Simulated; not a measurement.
# Which transitions make the dielectric constant of NaCl?

NaCl, cubic, space group Fm3̄m (No. 225), with a = 5.602 Å. The run used PBEsol, from independent transitions between the bands, on a mesh of 10 × 10 × 10 k-points with the bands interpolated in between, with Gaussian lines of 0.17 eV full width.

By the Kramers–Kronig relation, ε₂ at all energies fixes ε₁ at zero, which with the ions held still is ε∞.

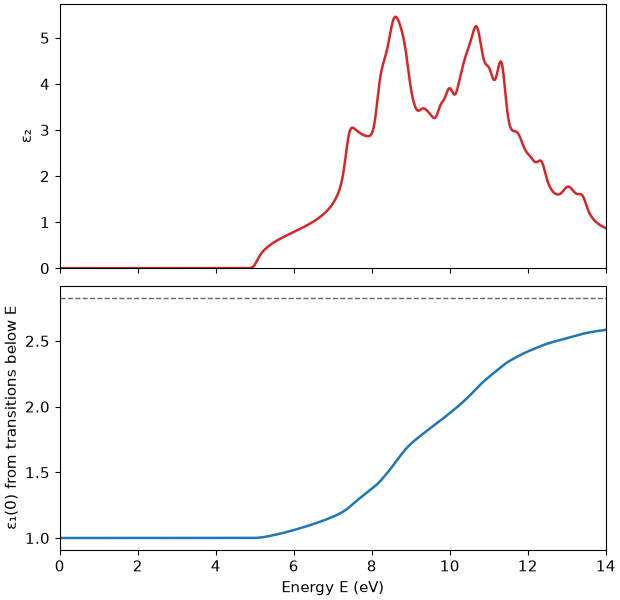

The lower curve adds up the transitions by ε₁(0) = 1 + (2/π) ∫ ε₂(E)/E dE, from zero to the energy on the axis. The dashed line marks where the run's own curve of ε₁ starts, 2.83. Half of what exceeds 1 is reached at 9.8 eV; transitions above 12 eV add 0.41. The integral ends at 2.58; the missing 0.24 belongs to transitions beyond the plot. Weighted with E instead of 1/E, the same integral counts electrons: up to 14 eV it comes to 4.7 electrons for each NaCl.

Local fields, left out here, as a rule lower ε∞. No excitons are included, and in a crystal with so wide a gap they dominate the measured onset. PBEsol as a rule gives too small a gap, and with it too large a dielectric constant.

Unless a measurement is named, the values are calculated.

Run time: 7.1 s on 4 threads of Arm Neoverse N1, shared host (SCF, optical response and bands, PBEsol, NaCl, 2 atoms, k-mesh 7×7×7, cutoff 420 eV, dense mesh 10×10×10).
